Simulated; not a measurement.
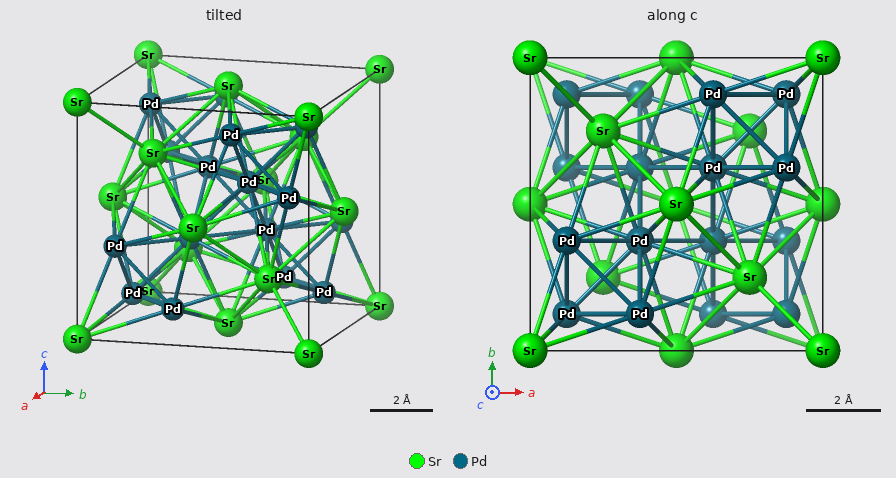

Drawn in the ball-and-stick manner and seen slightly off an axis and along the c axis. The wireframe shows the conventional unit cell. Cell: a = 7.93 Å, b = 7.93 Å, c = 7.93 Å, α = 90.00°, β = 90.00°, γ = 90.00°.

Provenance: a structure as deposited in the Crystallography Open Database. Earlier steps of the study, as a rule a relaxation of our own, may have changed the cell and positions, so they can lie some per cent off the listed ones. It was run through an electronic-structure code as a DFT input.

### In words:

The stoichiometry is SrPd₂. Space group Fd-3m (No. 227), lattice face-centred cubic. Its structure type: cubic Laves phase (C15, MgCu₂ type). Content of the cell: 8 Sr, 16 Pd (Z = 8). About every Sr there are twelve Pd and four Sr (about 3.3 Å to Pd, 3.4 Å to Sr). Pd bonds to six Sr and six Pd (about 3.3 Å to Sr, 2.8 Å to Pd). The bonds build a three-dimensional framework.

Run with DFT PBE, scalar-relativistic, plane waves, PAW and these settings: 420 eV cutoff, k-points about 0.17 Å⁻¹ apart, Gaussian smearing of 0.1 eV, no spin polarisation.

### What is the band gap, if any?

A metal: bands cross the Fermi level.

### What are the atomic charges by Bader's partition?

Sr +1.28 e; Pd -0.64 e.

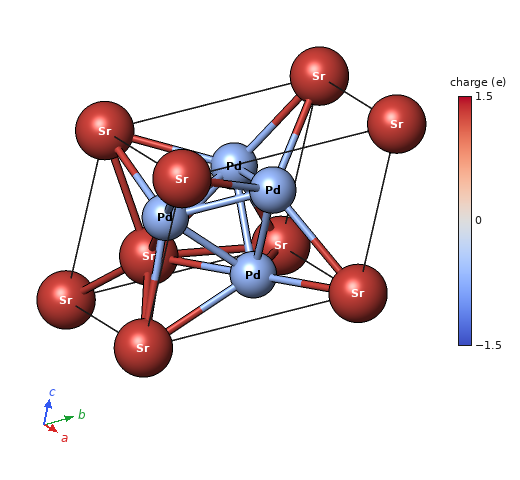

The atoms coloured by those charges. The run's cell of 6 atoms is drawn, so axes and origin can differ from the first picture.

### Are forces and stress small enough to call this relaxed?

Yes. All forces vanish to within 0.01 eV/Å. The pressure is 0.0 GPa, close to zero.

Timing: the PBE single point behind this (6 atoms in its input) needed 2.2 min (wall time) on one thread of Intel Xeon at 2.5 GHz (Skylake/Cascade Lake), with a peak memory of 0.64 GiB. Launch command: `dft run input.yaml --threads 1 --pin off --max-ram 2560MiB --backend cpu --events-out ev --progress --plain --runs-dir out`. The host was shared, and the program was a development build.
